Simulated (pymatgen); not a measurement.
# X-ray and neutron powder patterns of SrMg₂

SrMg₂ (space group C2/c, No. 15); a = 10.571 Å, b = 6.124 Å, c = 6.766 Å and β = 118.7° (computed by DFT). The two patterns below are simulations from the same structure, for Ag Kα radiation (0.5609 Å) and neutrons of 1.909 Å (without magnetic scattering). The axis Q = 4π sin θ/λ doesn’t depend on the wavelength, so lines of the same planes stand at the same place.

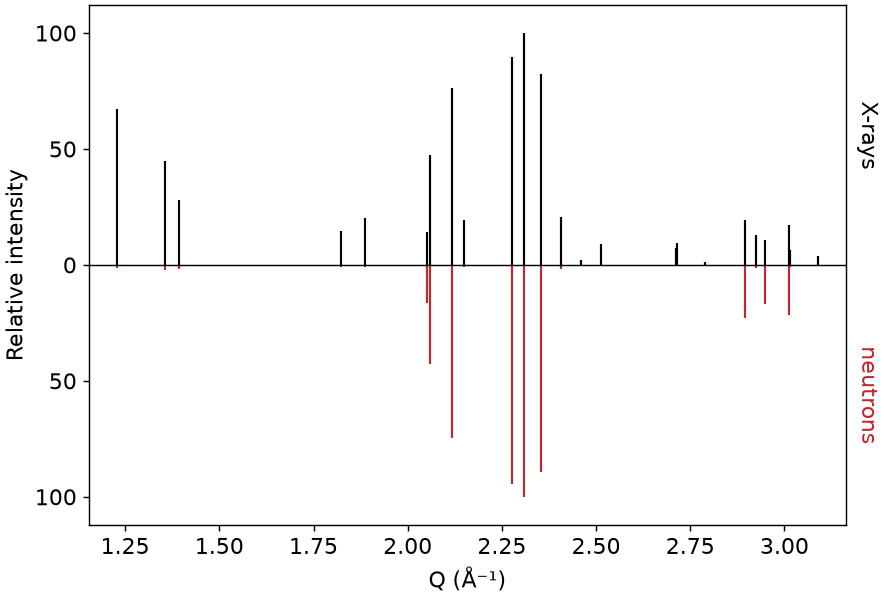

(021), at d = 2.721 Å, is the strongest line with both in the range shown. (110) goes from 67 % with X-rays to 1 % with neutrons. X-rays scatter from electrons, so Sr with 38 of them outweighs Mg with 12, and the atoms' scattering falls off towards high Q. Neutrons scatter from nuclei, without such a fall-off, and with scattering lengths that have nothing to do with the number of electrons: 7.0 fm for Sr and 5.4 fm for Mg. Both patterns are scaled to their strongest line in the range shown; lines under about 1 % are missing. The structure is taken as given: this run doesn't tell whether it is the form that the compound takes at room conditions.

Measured cost of the runs behind these results (pymatgen, SrMg2), all on 1 thread of Arm Neoverse V2, shared host:

| run | wall time |
| --- | --- |
| X-ray powder pattern | 1.3 s |
| neutron powder pattern | 1.4 s |
